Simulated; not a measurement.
# Magnetic order in a calculation of Li₂MnBr₄

Li₂MnBr₄, tetragonal, space group I4/mmm (No. 139). Collinear spins, PBE+U. Red arrows stand for moments up, blue ones for moments down; the arrows' direction in space is only a way to draw them. Other atoms are drawn small. Thin lines mark a cell that repeats in the calculation.

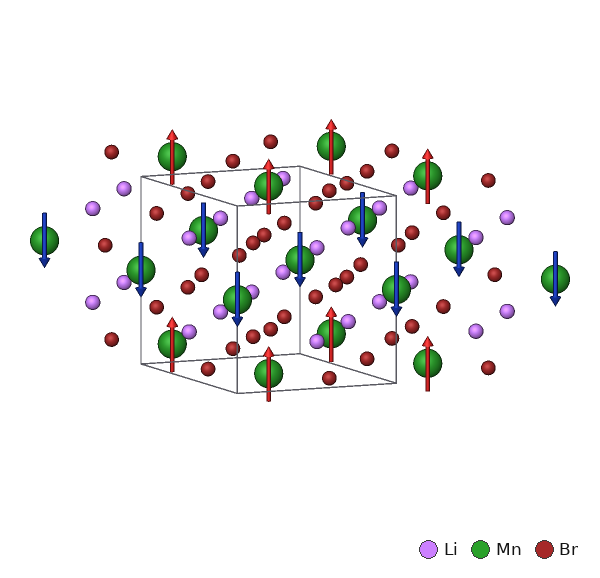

The Mn atoms carry 4.50 μB each, as the program attributes them to the atoms. Counted once each, as many moments point up as down, so the order is antiferromagnetic; the picture shows some atoms more than once. Seen from any one Mn atom, all four Mn at 5.52 Å are antiparallel; of the 8 Mn at 6.74 Å, 4 are parallel and 4 antiparallel. One run doesn't tell whether another order has a lower energy.

Measured cost: 39 s on 4 threads of Arm Neoverse V1, shared host (SCF, PBE+U, spin-polarised, Li2MnBr4, 14 atoms, k-mesh 8×8×4, cutoff 420 eV).
